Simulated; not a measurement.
**Run report: Cu, single-point calculation**

- system: Cu (2 atoms in the cell)
- method: DFT, PBEsol, plane waves, PAW, no spin polarisation

The structure derives from a Materials Project entry. Some settings of this run were made unusual or wrong on purpose.

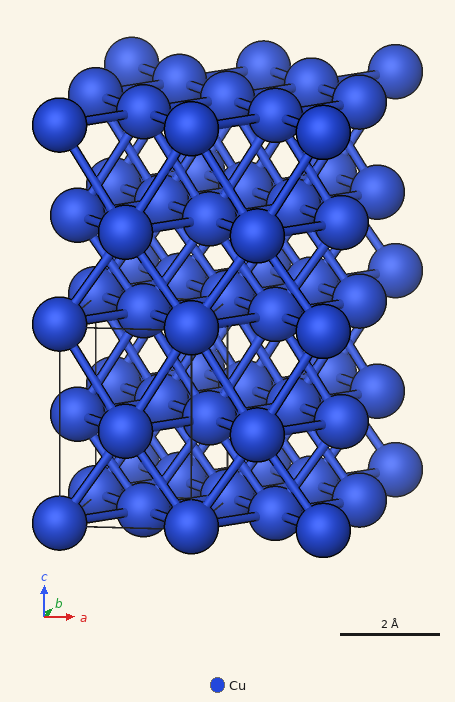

**Figure 1.** The structure as given in the input (ball-and-stick view of the cell 2 times as large as that of the calculation, set on its symmetry axes, repeated 2 × 2 × 2, seen slightly off an axis). An atom can appear more than once, as a periodic image.

Input file:
```yaml
crystal:
  lattice:
    - [-1.4450917219, 1.4450917219, 1.3600072129]
    - [1.4450917219, -1.4450917219, 1.3600072129]
    - [2.8901834438, 2.8901834438, 0.0]
  atoms:
    - { symbol: Cu, position: [0.0, 0.0, -0.0146794858] }
    - { symbol: Cu, position: [0.5, 0.5, 0.5146794858] }
basis:
  ecutwfc: 420
kpoints:
  mp_grid: { grid: [26, 26, 14] }
hamiltonian:
  xc: pbesol
scf:
  occupations: { method: gaussian, width: 1.0 }
  max_iter: 80
output:
  forces: true
  eigenvalues: true
  stress: true
```

Run on 2 threads of Intel Xeon @ 2.50GHz (Skylake/Cascade Lake), 189 GiB of memory available, shared host.

Launched with:
```bash
dft run input.yaml --threads 2 --pin off --max-ram 5120MiB --backend cpu --events-out ev --progress --plain --runs-dir out
```

Log:
```
band count auto-derived: 24 (N_el = 38.0; filled up to band 19; 23 by the electrons, moments and atoms)
Engine: dft, x86_64-unknown-linux-gnu
Pseudopotentials: kind: paw
Pseudopotential: Cu, paw, valence charge 19, recommended cutoff 420 eV (normal), Cu.paw
Functional definition: PBEsol
  exchange = pbesol_x
  correlation = pbesol_c
Crystal: 2 atoms, lattice volume = 22.721 Å³
Basis set: ecut = 420 eV, 451 PW (Γ), exchange–correlation on 36×36×60 points (8 copies of the dense FFT grid, shifted against one another)
Bands: 24, of which v1, the nominal top of the filled ones, is band 19 counted from 1 (18 counted from 0)
Symmetry: 8 space group operations
Space group: Cmme (ITA 67), of the structure as read, at distance tolerance 2.8e-5 Å
k-points: 1464 of 9464
Non-local potential: Cu, projectors of the file, l = 0: 3, l = 1: 2, l = 2: 3, l = 3: 1
PAW form: soft (Blöchl's): semilocal exchange-correlation on the pseudo side does not see the compensation charge
PAW frozen core: Cu, regenerated for the run's functional, and the local potential with it (the file was generated under x = pbe(κ = 0.804, μ = 0.2195149727645171), c = pbe(β = 0.06672455060314922))
PAW one-centre angular grid: Cu, 590 points (default); XC on 64 Gauss nodes
Initial density: superposition of atomic densities (neutral atoms: chi_scale 0, normalization atom), corrected by the library's trained network
Initial wavefunctions: pseudopotential atomic-orbital guess
Functional: x = pbesol(κ = 0.804, μ = 0.12345679012345678), c = pbesol(β = 0.046)
SCF iter   1: F=—  HF=-13177.588364 eV  |F-HF|=—  |Δ(HF+E_count)|=         —  Δρ=2.67e-2  dr2=8.62e-2  ethr=1.77e-3  ⟨swp⟩=4.3  Hψ=122681  notcnv=0
preconditioner: auto → none  [metal: Δε(μ)=0.000 eV  Ē_g=12.406 eV  σ=1.000 eV  W_gap=0.00  n_scr=6 (ndim 8)  ℏωp=36.5 eV  f_vac=0.000  D(μ)=0.74/eV (n_scr^D=2)  sad-step TF]
SCF iter   2: F=—  HF=-13177.571856 eV  |F-HF|=—  |Δ(HF+E_count)|=   1.65e-2  Δρ=8.26e-3  dr2=9.26e-3  ethr=2.27e-4  ⟨swp⟩=2.2  Hψ=61507  notcnv=0
SCF iter   3: F=—  HF=-13177.570174 eV  |F-HF|=—  |Δ(HF+E_count)|=   1.68e-3  Δρ=1.82e-3  dr2=4.73e-4  ethr=2.44e-5  ⟨swp⟩=1.0  Hψ=35166  notcnv=0
SCF iter   4: F=—  HF=-13177.570019 eV  |F-HF|=—  |Δ(HF+E_count)|=   1.54e-4  Δρ=9.41e-5  dr2=3.33e-6  ethr=1.25e-6  ⟨swp⟩=1.9  Hψ=43643  notcnv=0
SCF iter   5: F=—  HF=-13177.570014 eV  |F-HF|=—  |Δ(HF+E_count)|=   5.71e-6  Δρ=4.77e-5  dr2=2.53e-7  ethr=8.78e-9  ⟨swp⟩=2.0  Hψ=51874  notcnv=0
SCF iter   6: F=-13177.570014 eV  HF=-13177.570014 eV  |F-HF|=1.62e-8  |Δ(HF+E_count)|=   4.25e-7  Δρ=8.73e-6  dr2=2.60e-9  ethr=2.63e-10  ⟨swp⟩=5.5  Hψ=155726  notcnv=0
SCF 1 converged in 6 iterations: F = -13177.570014 eV  dr2 = 2.60e-9
  greatest PAW one-centre occupation: 1.000 electrons in one spin orbital (limit 2), on the Cu atom at site 1 (counted from 0), in its partial waves of l = 0
```

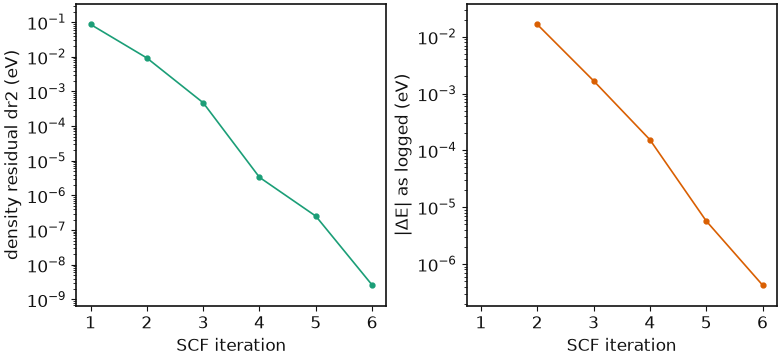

**Figure 2.** Convergence of the self-consistent field: density residual dr2 and size of the energy change against the SCF iteration. The residual falls at every step.

```
SCF converged after 6 iterations
Free energy (F): -13177.570014 eV
Harris-Foulkes:  -13177.570014 eV  (|F-HF|=1.62e-8)
Internal energy: -13177.221978 eV  (E = F + TS)
E sigma→0 (E₀):  -13177.395996 eV
Entropy (-TS):   -0.348036 eV (-174.018 meV/atom)
Fermi energy:    17.484369 eV
--- Per-component energies (eV) ---
  E_band       = -695.790208
  E_kinetic    = 601.199913
  E_local      = -7989.874005  (includes V_loc(G=0)·N_el)
  E_nonlocal   = 781.745796
  E_hartree    = 3519.357168
  E_xc         = -178.832212
  E_vxc        = -231.817124  (∫ρ·V_xc dr)
  E_paw        = -3251.034188  (= ΣΔE_a)
  E_vpaw       = -895.755063  (= ΣTr[D̂ρ^β])
  E_aug_tail   = 0.000459  (compensation charges beyond the density's cutoff)
  E_ewald      = -6660.197314
  E_core_change = 0.412404  (= ΣΔE_core)
  E_smearing   = -0.348036  (= −TS)
  E_closure    = 0.000000  (closes the sum)
  Σ components = -13177.570014   (vs F -13177.570014, Δ=0.00e0)
--- Forces (eV/Å), atoms counted from 1 ---
  atom   1  Cu     0.70716773     0.70716773     0.00000000
  atom   2  Cu    -0.70716773    -0.70716773     0.00000000
  max |Σ_I F_I| component: 1.11e-16 eV/Å
--- Stress (GPa, compression-positive) ---
        2.336938       1.069233       0.000000
        1.069233       2.336938       0.000000
       -0.000000      -0.000000       2.857897
  P = ⅓ Tr σ = 2.5106 GPa (25.106 kbar)
--- Band table (eV; the first three rows and the last of 1464) ---
  k-point 0: bands = ["-94.9719", "-94.9513", "-52.5550", "-52.4698", "-52.4210", "-52.4158", "-52.4136", "-52.4105", "7.6792", "12.0638", "13.6198", "14.0154", "14.2393", "14.2963", "15.0456", "15.1202", "15.3176", "15.3998", "16.0578", "16.4214", "21.4690", "36.2804", "36.5879", "40.2168"]
  k-point 1: bands = ["-94.9717", "-94.9515", "-52.5535", "-52.4693", "-52.4215", "-52.4157", "-52.4151", "-52.4105", "7.7275", "12.0399", "13.6271", "14.0159", "14.2575", "14.2884", "15.0364", "15.1088", "15.3178", "15.3986", "16.0337", "16.1880", "21.8268", "36.3353", "36.6635", "40.2389"]
  k-point 2: bands = ["-94.9712", "-94.9521", "-52.5492", "-52.4680", "-52.4228", "-52.4195", "-52.4156", "-52.4107", "7.8716", "11.9570", "13.6486", "14.0158", "14.2653", "14.3112", "14.9978", "15.0776", "15.3184", "15.3949", "15.6679", "15.9634", "22.7419", "36.4995", "36.8876", "39.8630"]
  k-point 1463: bands = ["-94.9498", "-94.9407", "-52.5396", "-52.5257", "-52.5026", "-52.4920", "-52.4759", "-52.4444", "12.8223", "12.8530", "13.0386", "13.4941", "14.3100", "14.8751", "14.9030", "14.9398", "15.9031", "15.9815", "19.9593", "20.7545", "22.2424", "22.3599", "30.2553", "30.9913"]
```

Outcome:

```json
{"quantity": "outcome", "value": "converged"}
{"quantity": "space group (tolerance 0.01 Å)", "value": "Cmme (67)"}
{"quantity": "electrons treated", "value": "38"}
{"quantity": "free energy", "value": "−13177.5700 eV"}
{"quantity": "Fermi energy", "value": "17.484 eV"}
{"quantity": "gap on the k-point mesh", "value": "none (metallic)"}
{"quantity": "pressure", "value": "2.51 GPa"}
{"quantity": "largest force (length of the vector)", "value": "1.000 eV/Å"}
{"quantity": "wall time", "value": "38 s (CPU time 72 s)"}
{"quantity": "peak memory", "value": "0.88 GiB"}
```

What went wrong:

A setting was made wrong on purpose: a smearing of electronvolts (`scf.occupations`). So wide a smearing fills empty bands and washes out gaps and moments. The program still converged, but the numbers can't be taken as results for the intended system.
